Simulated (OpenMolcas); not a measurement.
**Multiconfigurational calculation for Tc⁺ (part 2 of 2)**

The same run, continued: Tc⁺. Method: state-averaged CASSCF, active space 6 electrons in the shell 4d, basis ANO-RCC-MB, DKH2 scalar Hamiltonian, spin-orbit coupling by RASSI with atomic mean-field integrals (OpenMolcas).

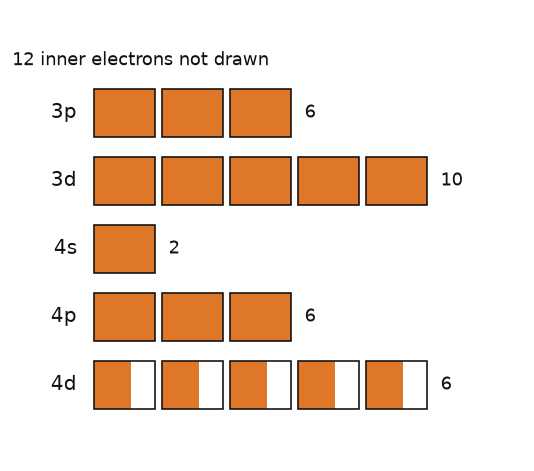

The outer shells of the leading configuration of the lowest level: a box for each of the 2l + 1 orbitals, shaded by the share of the shell that is filled, with the electron count at the right.

Log (extracts), continued:
```
--- RASSI ---
SPIN-FREE ENERGIES:
  (Shifted by EMIN (a.u.) =      -4282.2178288127)

 SF State       Relative EMIN(au)   Rel lowest level(eV)    D:o, cm**(-1)      L_eff

     1             0.0000000000        0.0000000000              0.0000         2.0
     2             0.0000000000        0.0000000000              0.0000         2.0
     3             0.0000000000        0.0000000000              0.0000         2.0
     4             0.0000000000        0.0000000000              0.0000         2.0
     5             0.0000000000        0.0000000000              0.0000         2.0
     6             0.0679924574        1.8501690195          14922.6195         5.0
     7             0.0679924574        1.8501690195          14922.6195         5.0
     8             0.0679924574        1.8501690195          14922.6195         5.0
     9             0.0679924574        1.8501690195          14922.6195         5.0
    10             0.0679924574        1.8501690195          14922.6195         5.0
    11             0.0679924574        1.8501690195          14922.6195         5.0
    12             0.0679924574        1.8501690195          14922.6195         5.0
    13             0.0679924574        1.8501690195          14922.6195         5.0
    14             0.0679924574        1.8501690195          14922.6195         5.0
    15             0.0679924574        1.8501690195          14922.6195         5.0
    16             0.0679924574        1.8501690195          14922.6195         5.0
    17             0.0763657423        2.0780177092          16760.3431         1.0
    18             0.0763657423        2.0780177092          16760.3431         1.0
    19             0.0763657423        2.0780177092          16760.3431         1.0
    20             0.0781888518        2.1276270475          17160.4694         3.0
    21             0.0781888518        2.1276270475          17160.4694         3.0
    22             0.0781888518        2.1276270475          17160.4694         3.0
    23             0.0781888518        2.1276270475          17160.4694         3.0
    24             0.0781888518        2.1276270475          17160.4694         3.0
    25             0.0781888518        2.1276270475          17160.4694         3.0
    26             0.0781888518        2.1276270475          17160.4694         3.0
    27             0.0852343766        2.3193455426          18706.7834         4.0
    28             0.0852343766        2.3193455426          18706.7834         4.0
    29             0.0852343766        2.3193455426          18706.7834         4.0
    30             0.0852343766        2.3193455426          18706.7834         4.0
    31             0.0852343766        2.3193455426          18706.7834         4.0
    32             0.0852343766        2.3193455426          18706.7834         4.0
    33             0.0852343766        2.3193455426          18706.7834         4.0
    34             0.0852343766        2.3193455426          18706.7834         4.0
    35             0.0852343766        2.3193455426          18706.7834         4.0
    51             0.1019860701        2.7751823442          22383.3551         6.0
    52             0.1019860701        2.7751823442          22383.3551         6.0
    53             0.1019860701        2.7751823442          22383.3551         6.0
    54             0.1019860701        2.7751823442          22383.3551         6.0
    55             0.1019860701        2.7751823442          22383.3551         6.0
Eigenvalues of complex Hamiltonian:
   -----------------------------------
  (Shifted by EMIN (a.u.) =      -4282.2178288127)

 SO State       Relative EMIN(au)   Rel lowest level(eV)    D:o, cm**(-1)     J-value

     1            -0.0042254343        0.0000000000              0.0000         3.8
     2            -0.0042254343        0.0000000000              0.0000         3.8
     3            -0.0042254343        0.0000000000              0.0000         3.3
     4            -0.0042254343        0.0000000000              0.0000         2.9
     5            -0.0042254343        0.0000000000              0.0000         2.9
     6            -0.0042254343        0.0000000000              0.0000         2.3
     7            -0.0042254343        0.0000000000              0.0000         2.9
     8            -0.0042254343        0.0000000000              0.0000         3.6
     9            -0.0042254343        0.0000000000              0.0000         2.9
    10            -0.0003406065        0.1057115503            852.6212         2.3
    11            -0.0003406065        0.1057115503            852.6212         2.8
    12            -0.0003406065        0.1057115503            852.6212         2.3
    13            -0.0003406065        0.1057115503            852.6212         2.5
    14            -0.0003406065        0.1057115503            852.6212         2.3
    15            -0.0003406065        0.1057115503            852.6212         1.7
    16            -0.0003406065        0.1057115503            852.6212         2.5
    17             0.0021446292        0.1733382574           1398.0673         2.0
    18             0.0021446292        0.1733382574           1398.0673         1.1
    19             0.0021446292        0.1733382574           1398.0673         1.7
    20             0.0021446292        0.1733382574           1398.0673         1.1
    21             0.0021446292        0.1733382574           1398.0673         1.7
    22             0.0037259636        0.2163685599           1745.1301         0.7
    23             0.0037259636        0.2163685599           1745.1301         0.9
    24             0.0037259636        0.2163685599           1745.1301         0.6
    25             0.0044927713        0.2372344595           1913.4250         0.0
    26             0.0656389664        1.9011071931          15333.4636         5.6
    27             0.0656389664        1.9011071931          15333.4636         4.0
    28             0.0656389664        1.9011071931          15333.4636         5.2
    29             0.0656389664        1.9011071931          15333.4636         4.6
    30             0.0656389664        1.9011071931          15333.4636         5.0
    31             0.0656389664        1.9011071931          15333.4636         4.6
    32             0.0656389664        1.9011071931          15333.4636         5.2
    33             0.0656389664        1.9011071931          15333.4636         4.0
    34             0.0656389664        1.9011071931          15333.4636         4.0
    35             0.0656389664        1.9011071931          15333.4636         4.1
    36             0.0656389664        1.9011071931          15333.4636         5.5
    37             0.0656389664        1.9011071931          15333.4636         5.2
    38             0.0656389664        1.9011071931          15333.4636         5.2
    39             0.0671661260        1.9426633228          15668.6364         3.7
    40             0.0671661260        1.9426633228          15668.6364         4.0
    41             0.0671661260        1.9426633228          15668.6364         3.8
Weights of the five most important spin-orbit-free states for each spin-orbit state.

 SO State  Total energy (au)           Spin-free states, spin, and weights
 -------------------------------------------------------------------------------------------------------
    1        -0.004225       5 2.0  0.4620    3 2.0  0.3143    2 2.0  0.0985    1 2.0  0.0594    4 2.0  0.0582
    2        -0.004225       5 2.0  0.4231    3 2.0  0.3609    4 2.0  0.0732    1 2.0  0.0690    2 2.0  0.0664
    3        -0.004225       3 2.0  0.3203    1 2.0  0.2869    2 2.0  0.1599    4 2.0  0.1491    5 2.0  0.0763
    4        -0.004225       2 2.0  0.2568    4 2.0  0.2480    1 2.0  0.2046    5 2.0  0.1980    3 2.0  0.0851
    5        -0.004225       4 2.0  0.2706    2 2.0  0.2695    1 2.0  0.2203    3 2.0  0.1431    5 2.0  0.0889
    6        -0.004225       4 2.0  0.4078    2 2.0  0.3021    1 2.0  0.1573    3 2.0  0.0889    5 2.0  0.0364
    7        -0.004225       2 2.0  0.2539    1 2.0  0.2417    3 2.0  0.2092    4 2.0  0.2057    5 2.0  0.0820
    8        -0.004225       1 2.0  0.3005    5 2.0  0.2436    3 2.0  0.2095    4 2.0  0.1360    2 2.0  0.1029
    9        -0.004225       2 2.0  0.2764    1 2.0  0.2467    4 2.0  0.2379    5 2.0  0.1763    3 2.0  0.0553
   10        -0.000341       5 2.0  0.4535    2 2.0  0.1869    4 2.0  0.1858    3 2.0  0.0962    1 2.0  0.0738
   11        -0.000341       1 2.0  0.3079    5 2.0  0.2501    2 2.0  0.1717    3 2.0  0.1447    4 2.0  0.1219
   12        -0.000341       5 2.0  0.4256    4 2.0  0.2760    2 2.0  0.1635    3 2.0  0.0875    1 2.0  0.0436
```

Key numbers:

- outcome: converged
- lowest level: 4d⁶ ⁵D₄
- first excited level: 4d⁶ ⁵D₃, 853 cm⁻¹
- energy of the lowest spin-free term: −4282.21783 hartree
- energy of the lowest spin-orbit level: −4282.22205 hartree
- largest spread among components of a term: 0.0 cm⁻¹
- hardware: 1 CPU thread, shared host
- wall time: 14 s

Remarks:

Without dynamic correlation the splittings between terms come out too large, often by 20 to 50 %. To bear in mind: listed ground configuration lies outside the active space; only configurations of the active space are included; levels of higher terms that fall inside the range are not drawn.
